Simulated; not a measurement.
**SnO: a line through a two-coordinate scan**

One line of a two-coordinate grid on SnO (Pmn2_1, No. 31; 4 atoms in the cell): equal normal strain along x and y is varied, at engineering shear strain xy = −4 %.

Computed with an electronic-structure code (DFT LDA+D3(BJ), scalar-relativistic, plane waves, PAW, unless a step's input says otherwise).

2 further runs of the same task are left out: 2 set aside as unsound or not needed.

## (1) The system as given

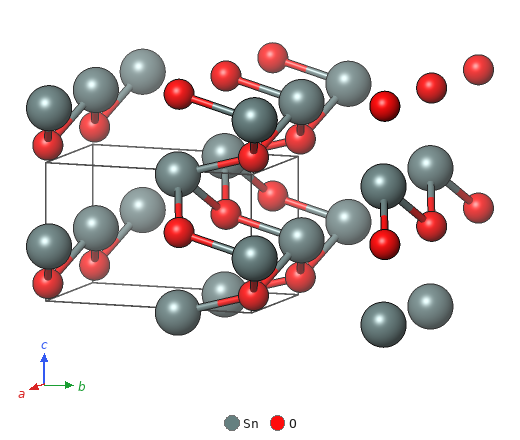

The starting structure, seen slightly off an axis (tin teal, oxygen red). 2×2×2 cells are drawn. Atoms on the faces are drawn again on the opposite ones.

As a file:

```xyz
4
Lattice="3.2682 0.0000 0.0000 0.0000 5.5625 0.0000 0.0000 0.0000 3.5275" Properties=species:S:1:pos:R:3 pbc="T T T"
Sn    0.0000    1.3555    1.9295
Sn    1.6341    4.2070    0.1657
O     0.0000    4.8738    2.4799
O     1.6341    0.6888    0.7161
```

It goes back to an entry of the Materials Project, which need not be the stable form.

It is the result of an earlier relaxation at this level (volume 16.03 Å³/atom; gap on the mesh: 1.01 eV).

## (2) The scan

The energy is mapped over two homogeneous strains (x along [1 0 0], y along [0 1 0], z along [0 0 1] of the conventional cell).

First coordinate, engineering shear strain xy: 5 values from −8 to 8 %. Second coordinate, equal normal strain along x and y: 5 values from −11.0 %.

Nothing else is relaxed (fractional coordinates fixed). Energies count from the relaxed crystal. Points are written as (first, second).

## (3) Point (−4 %, −11.0 %)

File input.yaml:

```yaml
crystal:
  lattice:
    - [2.9087028428, -0.0653641088, 0.0]
    - [-0.1112509042, 4.950665237, 0.0]
    - [0.0, 0.0, 3.5275348367]
  atoms:
    - { symbol: Sn, position: [0.0, 0.2436854537, 0.5469867695] }
    - { symbol: Sn, position: [0.5, 0.7563145463, 0.0469867695] }
    - { symbol: O, position: [0.0, 0.8761762596, 0.7030142305] }
    - { symbol: O, position: [0.5, 0.1238237404, 0.2030142305] }
basis:
  ecutwfc: 520.0
kpoints:
  mp_grid: { grid: [8, 6, 8] }
hamiltonian:
  xc: lda
  pseudopotentials: { kind: paw, paw: { folder: soft_1 } }
  dispersion: d3bj
scf:
  occupations: { method: gaussian, width: 0.05 }
output:
  forces: true
  stress: true
  eigenvalues: true
```

Launch:

```sh
> dft run input.yaml --threads 1 --pin off --max-ram 2048MiB --backend cpu --events-out ev --progress --plain --runs-dir out
```

Output (excerpt; [...] marks lines left out):

```text
Warning: <dir> the record states the generating functional pbe (its physics header spells it `PBE`), which answers neither for hamiltonian.xc's functional nor for the lda family's — results may be inconsistent (PPs are generated against a specific XC)
[...]
Warning: the engine holds no damping parameters fitted to this dispersion correction and functional, so the run takes those fitted to pbe (hamiltonian.dispersion, under Limitations)
Warning: RAYON_NUM_THREADS=1 ignored (pool sized by the plan → 1); use --threads N
[...]
Pseudopotentials: kind: paw
Pseudopotential: Sn, paw, valence charge 14, recommended cutoff 420 eV (normal), <dir>
Pseudopotential: O, paw, valence charge 6, recommended cutoff 420 eV (normal), <dir>
Functional definition: SPW92
[...]
Crystal: 4 atoms, lattice volume = 50.771 Å³
Basis set: ecut = 520 eV, 1381 PW (Γ)
Bands: 24, of which v1, the nominal top of the filled ones, is band 20 counted from 1 (19 counted from 0)
Symmetry: 2 space group operations
Space group: P21 (ITA 4), of the structure as read, at distance tolerance 3.7e-5 Å
k-points: 130 of 384 (time reversal used)
[...]
SCF iter   1: F=—  HF=-12869.612056 eV  |F-HF|=—  |Δ(HF+E_count)|=         —  Δρ=5.56e-2  dr2=3.03e0  ethr=3.10e-3  ⟨swp⟩=6.2  Hψ=14925  notcnv=0
[...]
SCF iter   7: F=-12868.699380 eV  HF=-12868.699380 eV  |F-HF|=1.48e-8  |Δ(HF+E_count)|=   7.48e-8  Δρ=1.52e-5  dr2=4.85e-8  ethr=2.50e-10  ⟨swp⟩=8.0  Hψ=16670  notcnv=0
[...]
SCF converged after 7 iterations
Free energy (F): -12868.699380 eV
[...]
E sigma→0 (E₀):  -12868.699380 eV
Fermi energy:    14.958959 eV
[...]
--- Forces (eV/Å), atoms counted from 1 ---
  atom   1  Sn     0.44568728     5.56381074     1.08213933
  atom   2  Sn    -0.44568728    -5.56381074     1.08213933
  atom   3  O      0.22137181    -1.64363214    -1.08222803
  atom   4  O     -0.22137181     1.64363214    -1.08222803
[...]
--- Stress (GPa, compression-positive) ---
       48.990488       1.644836       0.000000
        1.644834      59.861960       0.000000
        0.000000       0.000000      38.323536
  P = ⅓ Tr σ = 49.0587 GPa (490.587 kbar)
--- Band table (eV; the first three rows and the last of 130) ---
  k-point 0: bands = ["-8.3362", "-7.8401", "-7.1176", "-6.9616", "-6.6984", "-6.6660", "-6.6543", "-6.5617", "-6.5221", "-6.4077", "-6.3878", "-3.0311", "5.0799", "6.2033", "8.2045", "8.9059", "9.0688", "10.6074", "10.6941", "14.4792", "18.5771", "18.8921", "21.4717", "22.8342"]
[...]
```

It took 41 s on 1 thread of Arm Neoverse N1, shared host; peak memory 0.44 GiB.

That is 464 meV/atom from the zero.

## (4) Point (−4 %, −5.5 %)

input.yaml, as its differences from that of step 3:

```diff
@@ -2,4 +2,4 @@
   lattice:
-    - [2.9087028428, -0.0653641088, 0.0]
-    - [-0.1112509042, 4.950665237, 0.0]
+    - [3.0884541421, -0.0653641088, 0.0]
+    - [-0.1112509042, 5.2566052235, 0.0]
     - [0.0, 0.0, 3.5275348367]
```

Launch:

```sh
> dft run input.yaml --threads 1 --pin off --max-ram 2048MiB --backend cpu --events-out ev --progress --plain --runs-dir out
```

Output (excerpt; [...] marks lines left out):

```text
Warning: <dir> the record states the generating functional pbe (its physics header spells it `PBE`), which answers neither for hamiltonian.xc's functional nor for the lda family's — results may be inconsistent (PPs are generated against a specific XC)
[...]
Warning: the engine holds no damping parameters fitted to this dispersion correction and functional, so the run takes those fitted to pbe (hamiltonian.dispersion, under Limitations)
Warning: RAYON_NUM_THREADS=1 ignored (pool sized by the plan → 1); use --threads N
[...]
Pseudopotentials: kind: paw
Pseudopotential: Sn, paw, valence charge 14, recommended cutoff 420 eV (normal), <dir>
Pseudopotential: O, paw, valence charge 6, recommended cutoff 420 eV (normal), <dir>
Functional definition: SPW92
[...]
Crystal: 4 atoms, lattice volume = 57.243 Å³
Basis set: ecut = 520 eV, 1557 PW (Γ)
Bands: 24, of which v1, the nominal top of the filled ones, is band 20 counted from 1 (19 counted from 0)
Symmetry: 2 space group operations
Space group: P21 (ITA 4), of the structure as read, at distance tolerance 3.9e-5 Å
k-points: 130 of 384 (time reversal used)
[...]
SCF iter   1: F=—  HF=-12871.012390 eV  |F-HF|=—  |Δ(HF+E_count)|=         —  Δρ=5.38e-2  dr2=3.15e0  ethr=3.10e-3  ⟨swp⟩=6.2  Hψ=14933  notcnv=0
[...]
SCF iter   7: F=-12870.145710 eV  HF=-12870.145710 eV  |F-HF|=2.26e-8  |Δ(HF+E_count)|=   1.98e-7  Δρ=1.28e-5  dr2=4.57e-8  ethr=2.50e-10  ⟨swp⟩=7.9  Hψ=16451  notcnv=0
[...]
SCF converged after 7 iterations
Free energy (F): -12870.145710 eV
[...]
E sigma→0 (E₀):  -12870.145710 eV
Fermi energy:    12.698773 eV
[...]
--- Forces (eV/Å), atoms counted from 1 ---
  atom   1  Sn     0.29752261     2.26456188     0.46130233
  atom   2  Sn    -0.29752261    -2.26456188     0.46130233
  atom   3  O      0.05533690    -0.52360552    -0.46143335
  atom   4  O     -0.05533690     0.52360552    -0.46143335
[...]
--- Stress (GPa, compression-positive) ---
       18.793615       1.836338       0.000000
        1.836338      21.949418       0.000000
        0.000000       0.000000      13.819830
  P = ⅓ Tr σ = 18.1876 GPa (181.876 kbar)
--- Band table (eV; the first three rows and the last of 130) ---
  k-point 0: bands = ["-9.7401", "-9.0516", "-8.9327", "-8.9177", "-8.7659", "-8.7291", "-8.7099", "-8.6805", "-8.5599", "-8.5590", "-8.3501", "-5.1313", "3.7689", "4.6597", "6.9581", "7.0999", "7.2059", "8.8237", "8.9861", "12.2836", "16.0163", "16.2010", "19.1559", "19.8416"]
[...]
```

It took 45 s on 1 thread of Arm Neoverse N1, shared host; peak memory 0.47 GiB.

On the map this point reads 103 meV/atom.

## (5) Grid point (−4 %, 0.0 %)

input.yaml, as its differences from that of step 4:

```diff
@@ -2,4 +2,4 @@
   lattice:
-    - [3.0884541421, -0.0653641088, 0.0]
-    - [-0.1112509042, 5.2566052235, 0.0]
+    - [3.2682054414, -0.0653641088, 0.0]
+    - [-0.1112509042, 5.5625452101, 0.0]
     - [0.0, 0.0, 3.5275348367]
```

Launch:

```sh
> dft run input.yaml --threads 1 --pin off --max-ram 2048MiB --backend cpu --events-out ev --progress --plain --runs-dir out
```

Output (excerpt; [...] marks lines left out):

```text
Warning: <dir> the record states the generating functional pbe (its physics header spells it `PBE`), which answers neither for hamiltonian.xc's functional nor for the lda family's — results may be inconsistent (PPs are generated against a specific XC)
[...]
Warning: the engine holds no damping parameters fitted to this dispersion correction and functional, so the run takes those fitted to pbe (hamiltonian.dispersion, under Limitations)
Warning: RAYON_NUM_THREADS=1 ignored (pool sized by the plan → 1); use --threads N
[...]
Pseudopotentials: kind: paw
Pseudopotential: Sn, paw, valence charge 14, recommended cutoff 420 eV (normal), <dir>
Pseudopotential: O, paw, valence charge 6, recommended cutoff 420 eV (normal), <dir>
Functional definition: SPW92
[...]
Crystal: 4 atoms, lattice volume = 64.103 Å³
Basis set: ecut = 520 eV, 1725 PW (Γ)
Bands: 24, of which v1, the nominal top of the filled ones, is band 20 counted from 1 (19 counted from 0)
Symmetry: 2 space group operations
Space group: P21 (ITA 4), of the structure as read, at distance tolerance 4.0e-5 Å
k-points: 130 of 384 (time reversal used)
[...]
SCF iter   1: F=—  HF=-12871.386955 eV  |F-HF|=—  |Δ(HF+E_count)|=         —  Δρ=5.68e-2  dr2=3.43e0  ethr=3.10e-3  ⟨swp⟩=6.2  Hψ=15189  notcnv=0
[...]
SCF iter   7: F=-12870.542895 eV  HF=-12870.542895 eV  |F-HF|=5.05e-9  |Δ(HF+E_count)|=   1.64e-8  Δρ=8.21e-6  dr2=2.18e-8  ethr=2.50e-10  ⟨swp⟩=6.1  Hψ=18449  notcnv=0
[...]
SCF converged after 7 iterations
Free energy (F): -12870.542895 eV
[...]
E sigma→0 (E₀):  -12870.542895 eV
Fermi energy:    10.791449 eV
[...]
--- Forces (eV/Å), atoms counted from 1 ---
  atom   1  Sn     0.17593666     0.01655848     0.01447848
  atom   2  Sn    -0.17593666    -0.01655848     0.01447848
  atom   3  O     -0.06164268     0.00237349    -0.01452666
  atom   4  O      0.06164268    -0.00237349    -0.01452666
[...]
--- Stress (GPa, compression-positive) ---
        0.031477       1.641592       0.000000
        1.641591       0.034164       0.000000
        0.000000       0.000000       0.131327
  P = ⅓ Tr σ = 0.0657 GPa (0.657 kbar)
--- Band table (eV; the first three rows and the last of 130) ---
  k-point 0: bands = ["-11.1137", "-10.7499", "-10.7000", "-10.5870", "-10.5831", "-10.5522", "-10.5198", "-10.5193", "-10.4340", "-10.4295", "-9.2370", "-6.7669", "2.6200", "3.2879", "5.6519", "5.7081", "5.9870", "7.2926", "7.6771", "10.2915", "13.5416", "14.3247", "17.0065", "17.3702"]
[...]
```

Run time: 52 s. Hardware: 1 thread of Arm Neoverse N1, shared host; peak memory 0.43 GiB.

That is 3.3 meV/atom from the zero.

## (6) Changing settings: symmetry.detect false, ecutwfc 18.4 Ry

input.yaml, as its differences from that of step 5:

```diff
@@ -10,4 +10,5 @@
     - { symbol: O, position: [0.5, 0.1238237404, 0.2030142305] }
+  symmetry: { detect: false }
 basis:
-  ecutwfc: 520.0
+  ecutwfc: "18.4 Ry"
 kpoints:
@@ -22,3 +23,3 @@
   forces: true
+  eigenvalues: true
   stress: true
-  eigenvalues: true
```

Launch:

```sh
> dft run input.yaml --threads 1 --pin off --max-ram 2048MiB --backend cpu --events-out ev --progress --plain --runs-dir out
```

Output:

```text
Warning: basis.ecutwfc = 250.34475346308957 eV is below the records' recommended 420 eV, and the density's cutoff is lower with it unless basis.ecutrho_ratio is high enough to keep the records' density cutoff: compare with a run at a higher cutoff
Warning: <dir> the record states the generating functional pbe (its physics header spells it `PBE`), which answers neither for hamiltonian.xc's functional nor for the lda family's — results may be inconsistent (PPs are generated against a specific XC)
Warning: <dir> the record states the generating functional pbe (its physics header spells it `PBE`), which answers neither for hamiltonian.xc's functional nor for the lda family's — results may be inconsistent (PPs are generated against a specific XC)
Warning: the engine holds no damping parameters fitted to this dispersion correction and functional, so the run takes those fitted to pbe (hamiltonian.dispersion, under Limitations)
Warning: RAYON_NUM_THREADS=1 ignored (pool sized by the plan → 1); use --threads N
Engine: dft, aarch64-unknown-linux-gnu
Pseudopotentials: kind: paw
Pseudopotential: Sn, paw, valence charge 14, recommended cutoff 420 eV (normal), <dir>
Pseudopotential: O, paw, valence charge 6, recommended cutoff 420 eV (normal), <dir>
Functional definition: SPW92
  exchange = slater_x
  correlation = pw_c
Crystal: 4 atoms, lattice volume = 64.103 Å³
Basis set: ecut = 250.34475346308957 eV, 581 PW (Γ)
Bands: 24, of which v1, the nominal top of the filled ones, is band 20 counted from 1 (19 counted from 0)
Symmetry: 1 space group operations
k-points: 196 of 384 (time reversal used)
Non-local potential: Sn, projectors of the file, l = 0: 2, l = 1: 2, l = 2: 2, l = 3: 1
Non-local potential: O, projectors of the file, l = 0: 2, l = 1: 2, l = 2: 1
PAW form: soft (Blöchl's): semilocal exchange-correlation on the pseudo side does not see the compensation charge
PAW frozen core: Sn, regenerated for the run's functional, and the local potential with it (the file was generated under x = pbe(κ = 0.804, μ = 0.2195149727645171), c = pbe(β = 0.06672455060314922))
PAW frozen core: O, regenerated for the run's functional, and the local potential with it (the file was generated under x = pbe(κ = 0.804, μ = 0.2195149727645171), c = pbe(β = 0.06672455060314922))
PAW one-centre angular grid: Sn, 590 points (default); XC on 64 Gauss nodes
PAW one-centre angular grid: O, 110 points (default); XC on 64 Gauss nodes
Initial density: superposition of atomic densities (chi_scale 0.1, normalization cell, long waves kept (reshape's long-wave potential 0.34 eV rms))
Initial wavefunctions: pseudopotential atomic-orbital guess
Functional: x = slater, c = lda
SCF iter   1: F=—  HF=-12868.225438 eV  |F-HF|=—  |Δ(HF+E_count)|=         —  Δρ=8.11e-2  dr2=4.55e0  ethr=3.10e-3  ⟨swp⟩=6.1  Hψ=22992  notcnv=0
preconditioner: auto → none  [insulator: Δε(μ)=0.805 eV  Ē_g=18.349 eV  σ=0.050 eV  W_gap=1.00  n_scr=16 (ndim 8)  ℏωp=29.3 eV  f_vac=0.000  D(μ)=0.00/eV (n_scr^D=0)  ε∞_Penn≈3.6]
SCF iter   2: F=—  HF=-12867.153909 eV  |F-HF|=—  |Δ(HF+E_count)|=    1.07e0  Δρ=2.56e-2  dr2=2.85e-1  ethr=3.10e-3  ⟨swp⟩=3.0  Hψ=11488  notcnv=0
SCF iter   3: F=—  HF=-12867.064516 eV  |F-HF|=—  |Δ(HF+E_count)|=   8.94e-2  Δρ=9.75e-3  dr2=3.85e-2  ethr=7.12e-4  ⟨swp⟩=3.2  Hψ=10574  notcnv=0
SCF iter   4: F=—  HF=-12867.053334 eV  |F-HF|=—  |Δ(HF+E_count)|=   1.12e-2  Δρ=3.28e-3  dr2=3.10e-3  ethr=9.63e-5  ⟨swp⟩=3.0  Hψ=9415  notcnv=0
SCF iter   5: F=—  HF=-12867.052656 eV  |F-HF|=—  |Δ(HF+E_count)|=   6.78e-4  Δρ=4.90e-4  dr2=8.62e-5  ethr=7.76e-6  ⟨swp⟩=1.2  Hψ=5019  notcnv=0
SCF iter   6: F=—  HF=-12867.052648 eV  |F-HF|=—  |Δ(HF+E_count)|=   7.21e-6  Δρ=7.62e-5  dr2=3.59e-6  ethr=2.16e-7  ⟨swp⟩=2.8  Hψ=8398  notcnv=0
SCF iter   7: F=-12867.052648 eV  HF=-12867.052648 eV  |F-HF|=7.35e-10  |Δ(HF+E_count)|=   4.00e-8  Δρ=8.62e-6  dr2=2.44e-8  ethr=2.50e-10  ⟨swp⟩=3.9  Hψ=21084  notcnv=0
SCF 1 converged in 7 iterations: F = -12867.052648 eV  dr2 = 2.44e-8
SCF converged after 7 iterations
Free energy (F): -12867.052648 eV
Harris-Foulkes:  -12867.052648 eV  (|F-HF|=7.35e-10)
Internal energy: -12867.052648 eV  (E = F + TS)
E sigma→0 (E₀):  -12867.052648 eV
Fermi energy:    10.767714 eV
--- Per-component energies (eV) ---
  E_band       = -151.790818
  E_kinetic    = 694.346607
  E_local      = -2731.527479  (includes V_loc(G=0)·N_el)
  E_nonlocal   = 392.358039
  E_hartree    = 1288.703352
  E_xc         = -397.043390
  E_vxc        = -351.209060  (∫ρ·V_xc dr)
  E_paw        = -8747.412360  (= ΣΔE_a)
  E_vpaw       = -733.179048  (= ΣTr[D̂ρ^β])
  E_aug_tail   = 0.016176  (compensation charges beyond the density's cutoff)
  E_ewald      = -3366.504527
  E_disp       = -1.032691  (pairwise vdW)
  E_core_change = 1.043625  (= ΣΔE_core)
  E_smearing   = -0.000000  (= −TS)
  E_closure    = -0.000000  (closes the sum)
  Σ components = -12867.052648   (vs F -12867.052648, Δ=0.00e0)
--- Forces (eV/Å), atoms counted from 1 ---
  atom   1  Sn     0.18425750    -0.25042141    -0.06873945
  atom   2  Sn    -0.18425716     0.25042058    -0.06873949
  atom   3  O     -0.08339443     0.06610799     0.06873211
  atom   4  O      0.08339428    -0.06610709     0.06873079
  max |Σ_I F_I| component: 1.60e-5 eV/Å
--- Stress (GPa, compression-positive) ---
       -2.047030       1.913464      -0.000000
        1.913464      -2.105161       0.000005
       -0.000000       0.000005      -2.180147
  P = ⅓ Tr σ = -2.1108 GPa (-21.108 kbar)
--- Band table (eV; the first three rows and the last of 196) ---
  k-point 0: bands = ["-11.2651", "-10.9015", "-10.8448", "-10.7302", "-10.7286", "-10.6993", "-10.6717", "-10.6696", "-10.5950", "-10.5663", "-9.4511", "-7.0363", "2.6021", "3.2627", "5.6291", "5.7199", "6.0083", "7.3167", "7.6139", "10.2856", "13.5161", "14.3464", "17.0490", "17.4064"]
  k-point 1: bands = ["-11.2568", "-10.9176", "-10.8383", "-10.7433", "-10.7403", "-10.7060", "-10.6714", "-10.6679", "-10.5985", "-10.5751", "-9.3261", "-7.1005", "2.4976", "3.3515", "5.2671", "5.7851", "6.1053", "7.2716", "7.9393", "10.0847", "13.7147", "13.8918", "16.4621", "17.0996"]
  k-point 2: bands = ["-11.2292", "-10.9678", "-10.7918", "-10.7505", "-10.7503", "-10.7179", "-10.6699", "-10.6543", "-10.6093", "-10.5857", "-8.9922", "-7.2923", "2.3193", "3.4102", "4.8216", "6.0391", "6.3324", "7.2429", "8.4947", "9.5476", "13.0910", "13.9546", "15.1864", "17.2387"]
  k-point 195: bands = ["-11.3135", "-11.3135", "-10.7648", "-10.7648", "-10.6757", "-10.6757", "-10.6496", "-10.6496", "-10.5888", "-10.5888", "-7.3258", "-7.3258", "2.6643", "2.6643", "5.3166", "5.3166", "5.7294", "5.7294", "9.5280", "9.5280", "12.4166", "12.4166", "14.5097", "14.5097"]
```

Run time: 27 s. Hardware: 1 thread of Arm Neoverse N1, shared host; peak memory 0.38 GiB.

| run | ending | energy change | pressure (GPa) | gap (eV) | force (eV/Å) | cycles | time |
| --- | --- | --- | --- | --- | --- | --- | --- |
| step 5 | converged | 0 | 0.1 | 1.00 | 0.18 | 7 | 52 s |
| variant | converged | +872.6 meV/atom | -2.1 | 0.97 | 0.32 | 7 | 27 s |

Changing the use of symmetry and cutoff moves the energy by +872.6 meV/atom, and the pressure goes from 0.1 to -2.1 GPa, the gap on the mesh goes from 1.00 to 0.97 eV and the largest force goes from 0.18 to 0.32 eV/Å. The lower cutoff gives the higher energy: the smaller basis describes the state less well. The log warns that the cutoff is under what these potentials recommend, so the shift is basis error. Cost: 27 s against 52 s. The variant is not converged in its settings.

## (7) Point (−4 %, 5.5 %)

input.yaml, as its differences from that of step 5:

```diff
@@ -2,4 +2,4 @@
   lattice:
-    - [3.2682054414, -0.0653641088, 0.0]
-    - [-0.1112509042, 5.5625452101, 0.0]
+    - [3.4479567407, -0.0653641088, 0.0]
+    - [-0.1112509042, 5.8684851967, 0.0]
     - [0.0, 0.0, 3.5275348367]
```

Launch:

```sh
> dft run input.yaml --threads 1 --pin off --max-ram 2048MiB --backend cpu --events-out ev --progress --plain --runs-dir out
```

Output (excerpt; [...] marks lines left out):

```text
Warning: <dir> the record states the generating functional pbe (its physics header spells it `PBE`), which answers neither for hamiltonian.xc's functional nor for the lda family's — results may be inconsistent (PPs are generated against a specific XC)
[...]
Warning: the engine holds no damping parameters fitted to this dispersion correction and functional, so the run takes those fitted to pbe (hamiltonian.dispersion, under Limitations)
Warning: RAYON_NUM_THREADS=1 ignored (pool sized by the plan → 1); use --threads N
[...]
Pseudopotentials: kind: paw
Pseudopotential: Sn, paw, valence charge 14, recommended cutoff 420 eV (normal), <dir>
Pseudopotential: O, paw, valence charge 6, recommended cutoff 420 eV (normal), <dir>
Functional definition: SPW92
[...]
Crystal: 4 atoms, lattice volume = 71.351 Å³
Basis set: ecut = 520 eV, 1941 PW (Γ)
Bands: 24, of which v1, the nominal top of the filled ones, is band 20 counted from 1 (19 counted from 0)
Symmetry: 2 space group operations
Space group: P21 (ITA 4), of the structure as read, at distance tolerance 4.1e-5 Å
k-points: 130 of 384 (time reversal used)
[...]
SCF iter   1: F=—  HF=-12871.088609 eV  |F-HF|=—  |Δ(HF+E_count)|=         —  Δρ=6.14e-2  dr2=3.87e0  ethr=3.10e-3  ⟨swp⟩=6.1  Hψ=15044  notcnv=0
[...]
SCF iter   7: F=-12870.245543 eV  HF=-12870.245543 eV  |F-HF|=9.39e-9  |Δ(HF+E_count)|=   6.59e-7  Δρ=7.63e-6  dr2=2.51e-8  ethr=2.50e-10  ⟨swp⟩=6.1  Hψ=17728  notcnv=0
[...]
SCF converged after 7 iterations
Free energy (F): -12870.245543 eV
[...]
E sigma→0 (E₀):  -12870.245543 eV
Fermi energy:    9.054652 eV
[...]
--- Forces (eV/Å), atoms counted from 1 ---
  atom   1  Sn     0.07865501    -1.49602140    -0.29392394
  atom   2  Sn    -0.07865501     1.49602140    -0.29392394
  atom   3  O     -0.14151827     0.17710916     0.29396747
  atom   4  O      0.14151827    -0.17710916     0.29396747
[...]
--- Stress (GPa, compression-positive) ---
      -11.878207       1.320999       0.000000
        1.320999     -12.245743       0.000000
        0.000000       0.000000      -6.951712
  P = ⅓ Tr σ = -10.3586 GPa (-103.586 kbar)
--- Band table (eV; the first three rows and the last of 130) ---
  k-point 0: bands = ["-12.4598", "-12.3068", "-12.2843", "-12.1888", "-12.1794", "-12.1687", "-12.1317", "-12.1306", "-12.0861", "-12.0703", "-9.8523", "-8.0324", "1.5595", "2.0123", "4.4722", "4.5332", "5.2101", "6.0181", "6.6016", "8.5202", "11.4080", "12.8443", "14.8454", "15.2487"]
[...]
```

Run time: 55 s. Hardware: 1 thread of Arm Neoverse N1, shared host; peak memory 0.46 GiB.

Energy on the map's scale: 78 meV/atom.

(Continued in part 2 of 2.)
